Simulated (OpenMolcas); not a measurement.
Multiconfigurational calculation, with input and output: Cu³⁺

- system: Cu³⁺, among 5 point charges of −1 e at 2.2 Å, trigonal bipyramid (D3h), axial distortion 0.96, whose field is part of the energies.
- method: state-averaged SS-CASPT2, IPEA shift 0.25, imaginary shift 0.1 hartree, closed shells 3s 3p correlated, active space 8 electrons in the shell 3d, basis ANO-RCC-VDZP, DKH2 scalar Hamiltonian, spin-orbit coupling by RASSI with atomic mean-field integrals (OpenMolcas)

Key numbers:

| quantity | value |
| --- | --- |
| outcome | converged |
| energy of the lowest spin-free term | −1654.99808 hartree |
| energy of the lowest spin-orbit level | −1655.00403 hartree |
| CASPT2 correlation energy | −0.4155 hartree |
| largest spread among components of a term | 56.7 cm⁻¹ |
| lowest reference weight | 0.943 |
| hardware | 1 CPU thread, shared host |
| wall time | 1.8 s |

Remarks:

The components of ¹E, which symmetry makes degenerate, are split by 57 cm⁻¹ in CASPT2. This is an artefact; the levels of such states rest on averages and are uncertain by about as much. Limits: point charges lack covalency, field too small at true ligand charges.

The input:
```
&GATEWAY
Coord
1

Cu 0.0 0.0 0.0
Basis=ANO-RCC-VDZP
Group=NoSym
NoMove
AngMom=0.0 0.0 0.0
AMFI
XField
5 Angstrom 0
2.200000 0.000000 0.000000 -1.000000
-1.100000 1.905256 0.000000 -1.000000
-1.100000 -1.905256 0.000000 -1.000000
0.000000 0.000000 2.112000 -1.000000
0.000000 0.000000 -2.112000 -1.000000
&SEWARD
&RASSCF
FileOrb=start.orb
Symmetry=1
Spin=3
nActEl=8 0 0
Inactive=9
Ras2=5
CIRoot=10 10 1
SDav=10
CIMx=300
Iter=120 100
PrWF=0.3
OrbListing=Nothing
MaxOrb=0
>>> COPY $Project.JobIph JOB001
&RASSCF
FileOrb=start.orb
Symmetry=1
Spin=1
nActEl=8 0 0
Inactive=9
Ras2=5
CIRoot=15 15 1
SDav=15
CIMx=300
Iter=120 100
PrWF=0.3
OrbListing=Nothing
MaxOrb=0
>>> COPY $Project.JobIph JOB002
&RASSI
NrOfJobIphs=2 10 15
1 2 3 4 5 6 7 8 9 10
1 2 3 4 5 6 7 8 9 10 11 12 13 14 15
IphNames
JOB001
JOB002
EJob
SpinOrbit
DIPRint=1.0
SOCoupling=1000.0
Subsets=2
Property=9
'ANGMOM' 1 'ANGMOM' 2 'ANGMOM' 3 'MLTPL  1' 1 'MLTPL  1' 2 'MLTPL  1' 3
'AMFI' 1 'AMFI' 2 'AMFI' 3
SOProperty=3
'ANGMOM' 1 'ANGMOM' 2 'ANGMOM' 3
>>> COPY JOB001 $Project.JobIph
&CASPT2
Multistate=10 1 2 3 4 5 6 7 8 9 10
NoMult
Frozen=5
IPEA=0.25
Imaginary=0.1
MaxIter=60
WThr=0.0 0.3 0.05
PrWF=0.5
NoMix
>>> COPY JOB002 $Project.JobIph
&CASPT2
Multistate=15 1 2 3 4 5 6 7 8 9 10 11 12 13 14 15
NoMult
Frozen=5
IPEA=0.25
Imaginary=0.1
MaxIter=60
WThr=0.0 0.3 0.05
PrWF=0.5
NoMix
```

The file start.orb holds starting orbitals from an earlier step. A driver script formed the levels outside the program, from RASSI's spin-orbit matrix and the CASPT2 energies (for multi-state variants, the effective Hamiltonian), averaged over the components of each term or state. The log and the time are those of the CASPT2 step.

Command:
```bash
OMP_NUM_THREADS=1 MOLCAS_MEM=1689 MOLCAS_PROJECT=a pymolcas a.inp > a.log  # once for each step of the input, in one work folder
```

The program's output (extracts):
```
--- CASPT2 ---
Orbital specifications:
      -----------------------

      Symmetry species                           1
                                                 a
      Frozen orbitals                            5
      Inactive orbitals                          4
      Active orbitals                            5
      Secondary orbitals                        20
      Deleted orbitals                           0
      Number of basis functions                 34
Type of calculation                        SS-CASPT2
      Fock operator                              state-specific
      IPEA shift                                 0.25
      Real shift                                 0.00
      Imaginary shift                            0.10
      The input orbitals will be transformed to quasi-canonical
Reference energy:       -1654.5826049343
      E2 (Non-variational):      -0.4139028302
      Shift correction:          -0.0000756989
      E2 (Variational):          -0.4139785290
      Total energy:           -1654.9965834633
      Residual norm:              0.0000000471
      Reference weight:           0.95092
      Contributions to the CASPT2 correlation energy
      Active & Virtual Only:         -0.2001870551
      One Inactive Excited:          -0.1647176733
      Two Inactive Excited:          -0.0489981018
Reference energy:       -1654.5826049340
      E2 (Non-variational):      -0.4139025522
      Shift correction:          -0.0000756980
      E2 (Variational):          -0.4139782502
      Total energy:           -1654.9965831842
      Residual norm:              0.0000000471
      Reference weight:           0.95092
      Contributions to the CASPT2 correlation energy
      Active & Virtual Only:         -0.2001867771
      One Inactive Excited:          -0.1647176733
      Two Inactive Excited:          -0.0489981018
::    CASPT2 Root  1     Total energy:  -1654.99658346
::    CASPT2 Root  2     Total energy:  -1654.99658318
::    CASPT2 Root  3     Total energy:  -1654.99807853
::    CASPT2 Root  4     Total energy:  -1654.99807854
::    CASPT2 Root  5     Total energy:  -1654.99435106
::    CASPT2 Root  6     Total energy:  -1654.99467421
::    CASPT2 Root  7     Total energy:  -1654.99467368
::    CASPT2 Root  8     Total energy:  -1654.91007780
::    CASPT2 Root  9     Total energy:  -1654.91007777
::    CASPT2 Root 10     Total energy:  -1654.90206510
--- CASPT2 ---
Orbital specifications:
      -----------------------

      Symmetry species                           1
                                                 a
      Frozen orbitals                            5
      Inactive orbitals                          4
      Active orbitals                            5
      Secondary orbitals                        20
      Deleted orbitals                           0
      Number of basis functions                 34
Type of calculation                        SS-CASPT2
      Fock operator                              state-specific
      IPEA shift                                 0.25
      Real shift                                 0.00
      Imaginary shift                            0.10
      The input orbitals will be transformed to quasi-canonical
Reference energy:       -1654.4986781654
      E2 (Non-variational):      -0.4315614161
      Shift correction:          -0.0000825655
      E2 (Variational):          -0.4316439816
      Total energy:           -1654.9303221469
      Residual norm:              0.0000000321
      Reference weight:           0.94764
      Contributions to the CASPT2 correlation energy
      Active & Virtual Only:         -0.2071018795
      One Inactive Excited:          -0.1671999770
      Two Inactive Excited:          -0.0572595596
Reference energy:       -1654.4986781652
      E2 (Non-variational):      -0.4313033075
      Shift correction:          -0.0000824394
      E2 (Variational):          -0.4313857468
      Total energy:           -1654.9300639120
      Residual norm:              0.0000000317
      Reference weight:           0.94769
      Contributions to the CASPT2 correlation energy
      Active & Virtual Only:         -0.2071159670
      One Inactive Excited:          -0.1669797208
      Two Inactive Excited:          -0.0572076197
::    CASPT2 Root  1     Total energy:  -1654.93032215
::    CASPT2 Root  2     Total energy:  -1654.93006391
::    CASPT2 Root  3     Total energy:  -1654.92807093
::    CASPT2 Root  4     Total energy:  -1654.92649152
::    CASPT2 Root  5     Total energy:  -1654.92649153
::    CASPT2 Root  6     Total energy:  -1654.88094877
::    CASPT2 Root  7     Total energy:  -1654.87827562
::    CASPT2 Root  8     Total energy:  -1654.87827566
::    CASPT2 Root  9     Total energy:  -1654.87765897
::    CASPT2 Root 10     Total energy:  -1654.87773973
::    CASPT2 Root 11     Total energy:  -1654.87350565
::    CASPT2 Root 12     Total energy:  -1654.87349467
::    CASPT2 Root 13     Total energy:  -1654.86686349
::    CASPT2 Root 14     Total energy:  -1654.86686848
::    CASPT2 Root 15     Total energy:  -1654.71920320
```

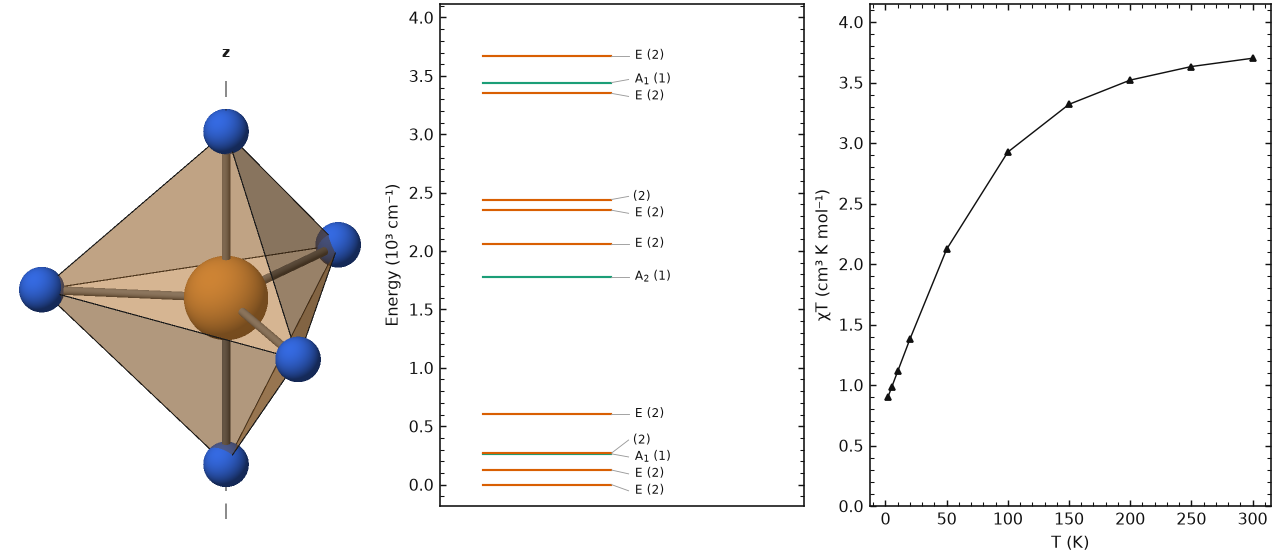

*Cu³⁺ (3d⁸) among 5 point charges of −1 e at 2.2 Å, arranged as: trigonal bipyramid (D3h), axial distortion 0.96, with its levels and susceptibility. Labels give the representation in O, Td, D4 or D3 as the site allows (double group for half-integer spin) where it could be assigned and, in brackets, the degeneracy; spin-free states, where drawn, share the zero of the spin-orbit levels. Powder susceptibility by Van Vleck's formula.*

The ground level is E, doubly degenerate, 100 % from states of spin multiplicity 3. Its principal g values are 0.00, 0.00 and 5.21, easy-axis. The next level lies at 125 cm⁻¹ (E). χT is 0.900 cm³ K mol⁻¹ at 2 K and 3.70 at 300 K, an effective moment of 5.44 μB.
